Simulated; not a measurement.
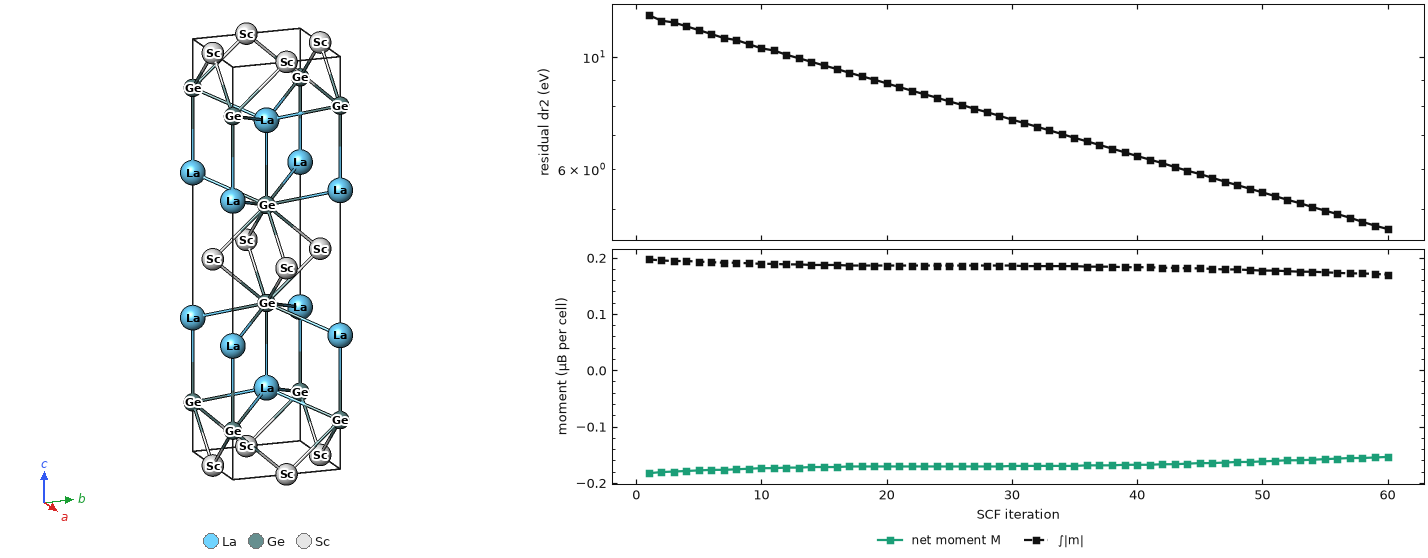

Beside the plot: the structure in its conventional cell.

The plot shows the SCF iterations of a calculation: density residual dr2, magnetic moments. dr2 is the charge part; the magnetisation has a residual of its own.

LaScGe (6 atoms in the cell), run with an electronic-structure code.

```
crystal:
  lattice:
    - [-2.1920831086, 2.1920831086, 8.1806629094]
    - [2.1920831086, -2.1920831086, 8.1806629094]
    - [2.1920831086, 2.1920831086, -8.1806629094]
  atoms:
    - { symbol: La, position: [0.6758314298, 0.6758314298, 0.0], spin: -0.22 }
    - { symbol: La, position: [0.3241685702, 0.3241685702, 0.0], spin: -0.22 }
    - { symbol: Ge, position: [0.1188215334, 0.1188215334, 0.0] }
    - { symbol: Ge, position: [0.8811784666, 0.8811784666, 0.0] }
    - { symbol: Sc, position: [0.5, 0.0, 0.5], spin: -0.14 }
    - { symbol: Sc, position: [0.0, 0.5, 0.5], spin: -0.14 }
basis:
  ecutwfc: 420
kpoints:
  mp_grid: { grid: [10, 10, 10] }
hamiltonian:
  xc: pbe
scf:
  occupations: { method: gaussian, width: 0.05 }
  lower_state_search: "off"
  mixing: { algorithm: anderson, beta: 0.005, ndim: 1 }
  max_iter: 60
output:
  forces: true
  eigenvalues: true
  stress: true
magnetization:
  spin_polarized: true
relax:
  adjacent_minimum: "off"
  f_tol: 0.01
  max_steps: 50
  cell: { stress_tol: 0.1 }
```

Run as:
```bash
dft run input.yaml --threads 8 --pin off --max-ram 14336MiB --backend cpu --events-out ev --progress --plain --runs-dir out
```

Q: Was self-consistency reached?

A: The run gave up at step 60 without converging. The residual only creeps down, by about 2 % a step, and is still near 5 when the run stops. The program keeps the magnetisation out of the quasi-Newton mixer until iteration 30 and then restarts the mixer with it.

Q: How do the moments develop?

A: The net moment goes from −0.18 to −0.15 μB per cell, though in an unconverged run this needn't be final.

Q: What lies behind the failure?

A: The input holds a fault, mixing far too weak: scf.mixing set to {"algorithm": "anderson", "beta": 0.005, "ndim": 1}.

Time and hardware: the run behind this (6 atoms in its input) lasted 38 s of wall time on 8 threads of Arm Neoverse V2, with a peak memory of 1.3 GiB. The host was shared, so the time is rough. The program was a development build.
